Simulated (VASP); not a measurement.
# The band structure of HCl, by element

HCl, orthorhombic, space group Imm2 (No. 44), a = 4.251 Å, b = 5.748 Å and c = 4.344 Å. Calculated in VASP with the PBEsol functional (14 × 14 × 14 k-points). The size of the dots shows how much of each state lies on each element, as shares of the weight projected on atoms.

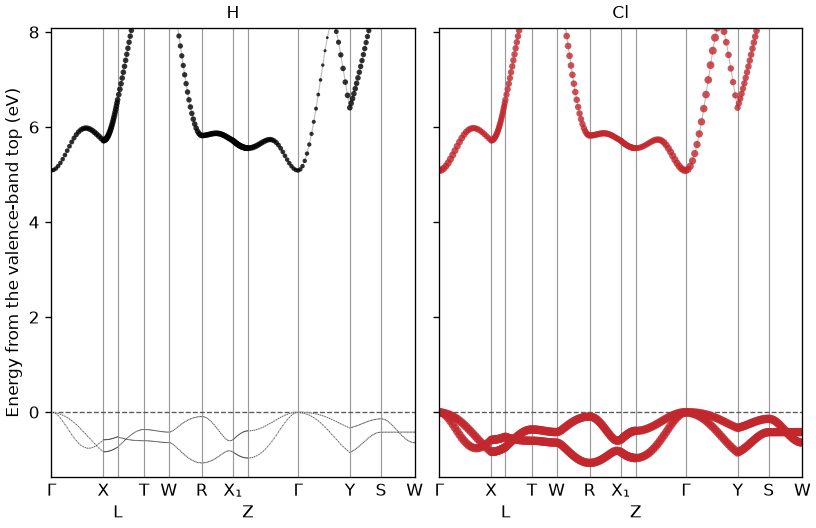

At the valence-band top, at Γ, nearly all of the weight lies on Cl. At the conduction-band bottom, at Γ, 72 % of the weight lies on Cl and 28 % on H. Both band edges lie at Γ on this path. The smallest gap on the path, 5.09 eV, is a vertical one to within 0.01 eV. Gaps from PBEsol tend to fall short of measured ones, often by a third or more. The structure is taken as given: this run doesn't tell whether it is the form that the compound takes at room conditions.

The run (VASP, SCF and bands, PBEsol, HCl, 2 atoms, k-mesh 14×14×14, cutoff 400 eV) took 59 s on 4 MPI ranks of AMD EPYC 7R43 (Zen 3), shared host.
